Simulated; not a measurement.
# Thermal expansion of RbCl

RbCl in the cubic space group Fm3̄m, a = 6.377 Å. Computed with LDA phonons in the quasi-harmonic approximation.

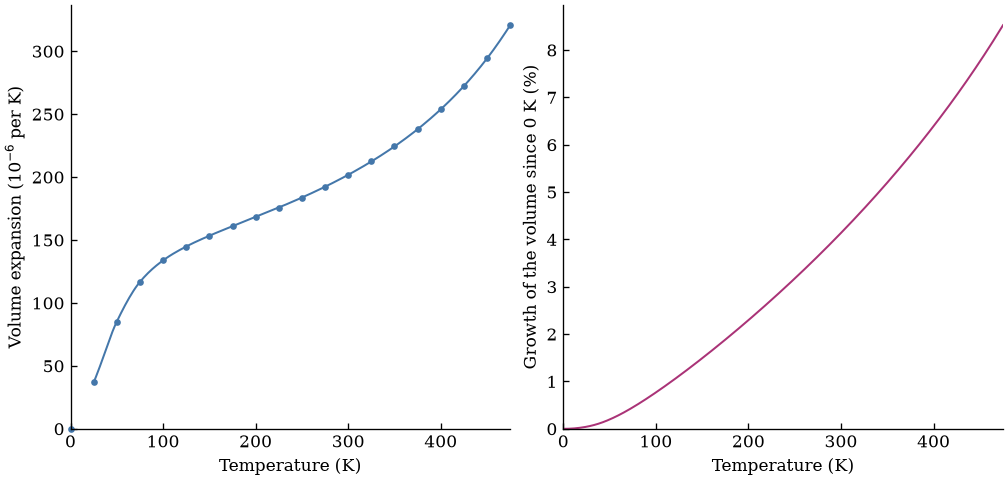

At 300 K the volume grows by 201.8 × 10⁻⁶ per kelvin, which is 67.3 × 10⁻⁶ for a length. From 0 to 475 K the volume grows by 8.53 % in all. The quasi-harmonic approximation behind this lets the phonons depend on the volume and on nothing else, which fails near melting.

Measured cost of this study's runs, whether or not they are used above (unnamed code, LDA, RbCl, 2 atoms), all on 4 threads of Intel Xeon Platinum 8488C (Sapphire Rapids), shared host:

| run | k-mesh | cutoff | q-mesh | wall time |
| --- | --- | --- | --- | --- |
| SCF | 6×6×6 | 420 eV | – | 0.35 s |
| cell relaxation | 6×6×6 | 420 eV | – | 1.3 s |
| cell relaxation | 8×8×8 | 420 eV | – | 0.8 s |
| DFPT phonons and thermal expansion | 8×8×8 | 487.2 eV | 1×1×1 | 37 s |
